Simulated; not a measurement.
## Single-point calculation, with input and output: AlN

AlN (Cmc2₁, 4 atoms in the cell), computed with DFT PBE, scalar-relativistic, plane waves, PAW, no spin polarisation.

The structure derives from an entry of the Crystallography Open Database. It belongs to a series of runs on one base structure; here: band edges of the strained film's bulk.

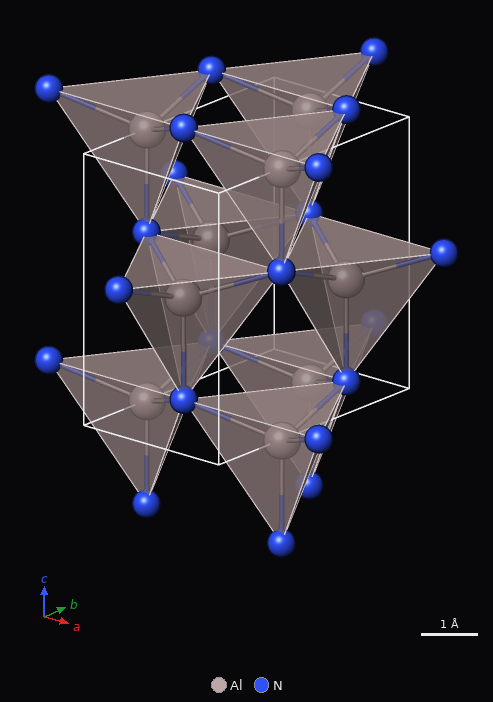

Fig. 1: The input geometry (polyhedral view of the cell 2 times as large as that of the calculation, set on its symmetry axes, seen at an oblique angle; polyhedra are completed across the faces of the cell).

**Input**
```yaml
crystal:
  lattice:
    - [3.2184289258, 0.0, -5.9494e-06]
    - [0.0, 5.243030434, 0.0]
    - [-1.6092192632, 0.0, 2.6597717912]
  atoms:
    - { symbol: Al, position: [0.6677397451, 0.0044539925, 0.3354796225] }
    - { symbol: Al, position: [0.3322602549, 0.5044539925, 0.6645203775] }
    - { symbol: "N", position: [0.6710331733, 0.3805460075, 0.3420674133] }
    - { symbol: "N", position: [0.3289668267, 0.8805460075, 0.6579325867] }
basis:
  ecutwfc: 420
kpoints:
  mp_grid: { grid: [8, 5, 10] }
  band_path: { path: [VBM, CBM], npoints: 2 }
hamiltonian:
  xc: pbe
scf:
  occupations: { method: gaussian, width: 0.02 }
output:
  forces: true
  stress: true
  eigenvalues: true
```

Run as:
```bash
dft run input.yaml --threads 4 --pin off --max-ram 10240MiB --backend cpu --events-out ev --progress --plain --runs-dir out
```

**The program's output**
```
Warning: the atoms were moved onto the symmetric positions of the space group found under crystal.symmetry.tolerance 1.0e-5 (fractional; no operation is sought that the atoms, as they stand in a round, miss by more than twice it, and no atom is moved by as much as it), and the run uses the moved positions. Before a round's move an operation carried an atom to 3.43e-6 Å from where it should land, the largest such distance. Atom 2 (counting from 0) moved farthest, by 1.72e-6 Å; the longest move in fractions of the cell, of whichever atom, is 0.05 of the tolerance, in 1 round. To run the atoms as typed, lower crystal.symmetry.tolerance until the operations that they miss are no longer found, or set crystal.symmetry.detect: false (a key that needs symmetry detection or time reversal refuses this as the deck is read). The positions used, in the order of the run's atom list: position: [0.66773981125, 0.0044539925, 0.3354796225]; position: [0.33226018875, 0.5044539925, 0.6645203775]; position: [0.67103370665, 0.3805460075, 0.3420674133]; position: [0.32896629335, 0.8805460075, 0.6579325867]; The lattice was moved too: crystal.lattice misses the space group found at crystal.symmetry.tolerance 1.0e-5 in a digit that the deck types, which is why this is a warning: making the lattice exact moves one of its numbers by a whole unit of that number's last typed decimal, or more. The operation that it misses by the most changes a squared length by the fraction 7.31e-6. The run uses the lattice that is a stretch of the typed one, with no rotation, onto the one that keeps every operation to a double's rounding (on a very oblique basis the stretch itself rounds by more); the deck's lattice vector that moved farthest moved by 5.88e-6 Å. To run the lattice as typed, set crystal.symmetry.tolerance under 7.30e-6, the least fraction by which an operation that the lattice misses changes a squared length (the same key also sets how far an atom may lie from its image, so lowering it can lose operations that the atoms keep only within it), or set crystal.symmetry.detect: false, as for the atoms. crystal.lattice made exact, in Å and degrees: [[3.2184289258054983, 1.3053956919441312e-21, -7.042044818935999e-8], [2.126574642193914e-21, 5.243030434, 5.733736864432161e-27], [-1.6092144047059964, -6.526968842728494e-22, 2.659768851714555]]. Pasted over the deck's crystal.lattice, beside positions in fractional coordinates, it runs the same cell (given as lengths and angles, that cell in the form's own orientation, a rigid turn of the misfit's size from the one run here, for which a checkpoint.post_process_only pass over this run's state can be refused: where this run relaxes nothing, give such a pass this deck's own crystal.lattice, as typed; behind a relaxation, as crystal.lattice, the state's own cell, identity.cell in its checkpoint.json), and a matrix so pasted ends this notice, except on a very skew basis of the lattice, where the rounding of the pasted numbers themselves can read as a misfit: the cell is then moved again, and that move is told again. The lattice as run is in this notice's lattice.as_run_ang field (Run.prep()["deck_notices"] in Python, the deck_notice line of an events file, deck_notices of dft run --dry-run=json, or deck_notices in record.json in the deck's checkpoint.write directory).
Warning: crystal.symmetry: narrowed to the stabiliser of the k-point mesh — unitary ops 4 → 2; excluded 2 operations that carry a point of the 8×5×10 mesh (shift [0, 0, 0]) off the mesh (the run samples exactly the mesh kpoints.mp_grid names, as under crystal.symmetry.detect: false, and its converged state has the mesh's symmetry, not the crystal's; ε∞, the Born charges and the force constants of a linear response (`dielectric:` by the response, `phonons.method: dfpt`) are averaged over those of the crystal's operations that the state keeps within a tolerance, where `mesh_tensors`, `unaveraged_element` or `gamma_mean_max_change_ev_ang2` stands beside them; a row that `dielectric.field_direction` solves alone is averaged likewise, with nothing beside; a Γ-centred mesh of equal divisions is mapped onto itself by every operation and keeps the whole group, as does a half-shifted one under kpoints.further_shifts: images)
Engine: dft, aarch64-unknown-linux-gnu
Pseudopotentials: kind: paw
Pseudopotential: Al, paw, valence charge 3, recommended cutoff 420 eV (normal), Al.paw
Pseudopotential: N, paw, valence charge 5, recommended cutoff 420 eV (normal), N.paw
Functional definition: PBE
  parameter kappa = 0.804
  parameter beta = 0.06672455060314922
  exchange = pbe_x(kappa = kappa, mu = beta*pi^2/3)
  correlation = pbe_c(beta = beta)
Crystal: 4 atoms, lattice volume = 44.882 Å³
Basis set: ecut = 420 eV, 889 PW (Γ), exchange–correlation on 48×72×48 points (8 copies of the dense FFT grid, shifted against one another)
Bands: 12, of which v1, the nominal top of the filled ones, is band 8 counted from 1 (7 counted from 0)
Symmetry: 2 space group operations
k-points: 126 of 400 (time reversal used)
Non-local potential: Al, projectors of the file, l = 0: 2, l = 1: 2, l = 2: 1
Non-local potential: N, projectors of the file, l = 0: 2, l = 1: 2, l = 2: 1
PAW form: soft (Blöchl's): semilocal exchange-correlation on the pseudo side does not see the compensation charge
PAW one-centre angular grid: Al, 110 points (default); XC on 64 Gauss nodes
PAW one-centre angular grid: N, 110 points (default); XC on 64 Gauss nodes
Initial density: superposition of atomic densities (neutral atoms: chi_scale 0, normalization atom), corrected by the library's trained network
Initial wavefunctions: pseudopotential atomic-orbital guess
Functional: x = pbe(κ = 0.804, μ = 0.2195149727645171), c = pbe(β = 0.06672455060314922)
SCF iter   1: F=—  HF=-1848.368181 eV  |F-HF|=—  |Δ(HF+E_count)|=         —  Δρ=9.36e-4  dr2=2.39e-4  ethr=1.77e-3  ⟨swp⟩=6.3  Hψ=10274  notcnv=0
preconditioner: auto → none  [insulator: Δε(μ)=3.454 eV  Ē_g=12.548 eV  σ=0.020 eV  W_gap=1.00  n_scr=6 (ndim 8)  ℏωp=22.2 eV  f_vac=0.000  D(μ)=0.00/eV (n_scr^D=0)  ε∞_Penn≈4.1]
SCF iter   2: F=—  HF=-1848.368483 eV  |F-HF|=—  |Δ(HF+E_count)|=   3.02e-4  Δρ=4.12e-4  dr2=3.08e-5  ethr=1.50e-6  ⟨swp⟩=2.4  Hψ=3635  notcnv=0
SCF iter   3: F=—  HF=-1848.368377 eV  |F-HF|=—  |Δ(HF+E_count)|=   1.07e-4  Δρ=8.40e-5  dr2=1.35e-6  ethr=1.93e-7  ⟨swp⟩=2.5  Hψ=2516  notcnv=0
iter 4 did not close the SCF: its close was put off for the readings that it lacked (scf_convergence_deferred on its scf_iter line)
SCF iter   4: F=-1848.368381 eV  HF=-1848.368381 eV  |F-HF|=5.97e-8  |Δ(HF+E_count)|=   4.57e-6  Δρ=1.28e-5  dr2=3.26e-8  ethr=8.43e-9  ⟨swp⟩=2.0  Hψ=2458  notcnv=0
iter 5 did not close the SCF: its close was put off for the readings that it lacked (scf_convergence_deferred on its scf_iter line)
SCF iter   5: F=-1848.368381 eV  HF=-1848.368381 eV  |F-HF|=6.52e-10  |Δ(HF+E_count)|=   6.70e-8  Δρ=2.04e-6  dr2=1.19e-9  ethr=2.04e-10  ⟨swp⟩=2.0  Hψ=2475  notcnv=0
SCF iter   6: F=-1848.368381 eV  HF=-1848.368381 eV  |F-HF|=3.84e-11  |Δ(HF+E_count)|=  2.83e-10  Δρ=3.43e-7  dr2=2.48e-11  ethr=7.41e-12  ⟨swp⟩=1.3  Hψ=4319  notcnv=0
SCF 1 converged in 6 iterations: F = -1848.368381 eV  dr2 = 2.48e-11
  greatest PAW one-centre occupation: 0.784 electrons in one spin orbital (limit 2), on the N atom at site 3 (counted from 0), in its partial waves of l = 0
NSCF: frozen V_eff on 80 k-points
NSCF: frozen V_eff on 80 k-points
NSCF: frozen V_eff on 80 k-points
NSCF: frozen V_eff on 79 k-points
NSCF: frozen V_eff on 7 k-points
NSCF: frozen V_eff on 7 k-points
NSCF: frozen V_eff on 7 k-points
NSCF: frozen V_eff on 7 k-points
NSCF: frozen V_eff on 7 k-points
NSCF: frozen V_eff on 3 k-points
SCF converged after 6 iterations
Free energy (F): -1848.368381 eV
Harris-Foulkes:  -1848.368381 eV  (|F-HF|=3.84e-11)
Internal energy: -1848.368381 eV  (E = F + TS)
E sigma→0 (E₀):  -1848.368381 eV
Fermi energy:    8.172410 eV
--- Per-component energies (eV) ---
  E_band       = 20.975950
  E_kinetic    = 312.766757
  E_local      = -460.693823  (includes V_loc(G=0)·N_el)
  E_nonlocal   = 109.702352
  E_hartree    = 159.192102
  E_xc         = -201.889037
  E_vxc        = -213.612596  (∫ρ·V_xc dr)
  E_paw        = -1189.390296  (= ΣΔE_a)
  E_vpaw       = -45.571107  (= ΣTr[D̂ρ^β])
  E_aug_tail   = 0.000195  (compensation charges beyond the density's cutoff)
  E_ewald      = -578.056631
  E_smearing   = -0.000000  (= −TS)
  E_closure    = 0.000000  (closes the sum)
  Σ components = -1848.368381   (vs F -1848.368381, Δ=0.00e0)
--- Forces (eV/Å), atoms counted from 1 ---
  atom   1  Al    -0.00000901    -0.00030765     0.00027179
  atom   2  Al     0.00000901    -0.00030765    -0.00027179
  atom   3  N     -0.00000604     0.00028200     0.00024952
  atom   4  N      0.00000604     0.00028200    -0.00024952
  max |Σ_I F_I| component: 5.13e-5 eV/Å
--- Stress (GPa, compression-positive) ---
      -10.776148       0.000000      -0.000352
        0.000000     -15.882205       0.000000
       -0.000352       0.000000       0.015352
  P = ⅓ Tr σ = -8.8810 GPa (-88.810 kbar)
--- Band table (eV; the first three rows and the last of 126) ---
  k-point 0: bands = ["-8.3417", "-6.5641", "0.6017", "5.5968", "5.9574", "6.1740", "6.1976", "6.4448", "9.9000", "12.7598", "16.1624", "16.9925"]
  k-point 1: bands = ["-8.2145", "-6.4844", "0.7577", "5.3922", "5.4228", "5.8130", "6.1262", "6.1644", "10.4966", "13.2253", "15.7481", "17.0240"]
  k-point 2: bands = ["-7.8507", "-6.2726", "1.2124", "4.0796", "4.6854", "5.0406", "5.9641", "6.0348", "11.5113", "13.7265", "14.6183", "16.2365"]
  k-point 125: bands = ["-6.3499", "-6.1683", "0.9443", "1.2474", "4.5688", "5.1075", "5.2119", "5.4644", "11.0515", "11.7685", "15.0350", "15.7324"]
```

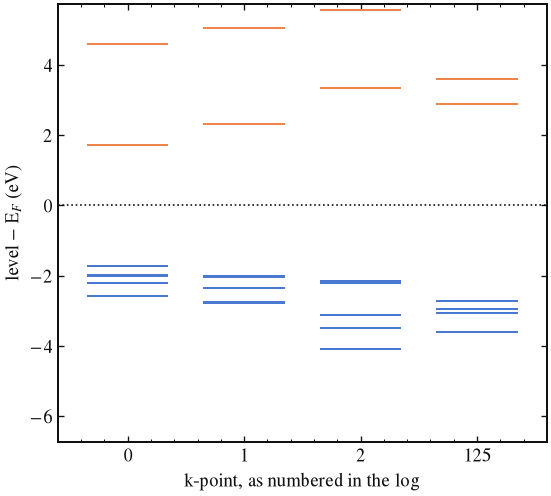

Fig. 2: Kohn–Sham levels near the Fermi level (dotted) at the few k-points that the log prints; levels within 0.02 eV of each other stand side by side. Among these points the highest filled and lowest empty levels are 3.46 eV apart, which is the gap on the mesh.

**Key numbers**

```json
{"quantity": "outcome", "value": "converged"}
{"quantity": "space group (tolerance 0.01 Å)", "value": "Cmc2₁ (36)"}
{"quantity": "electrons treated", "value": "16"}
{"quantity": "free energy", "value": "−1848.3684 eV"}
{"quantity": "Fermi energy", "value": "8.172 eV"}
{"quantity": "gap on the k-point mesh", "value": "3.46 eV"}
{"quantity": "gap on the band path", "value": "3.46 eV"}
{"quantity": "pressure", "value": "−8.88 GPa"}
{"quantity": "largest force (length of the vector)", "value": "under 0.001 eV/Å"}
{"quantity": "hardware", "value": "4 threads of Arm Neoverse V1, 24 GiB of memory available, shared host"}
{"quantity": "wall time", "value": "3.9 s (CPU time 14 s)"}
{"quantity": "peak memory", "value": "0.38 GiB"}
```

The program warns: the structure was made exactly symmetric; the k-point mesh lowers the symmetry that the run can use.
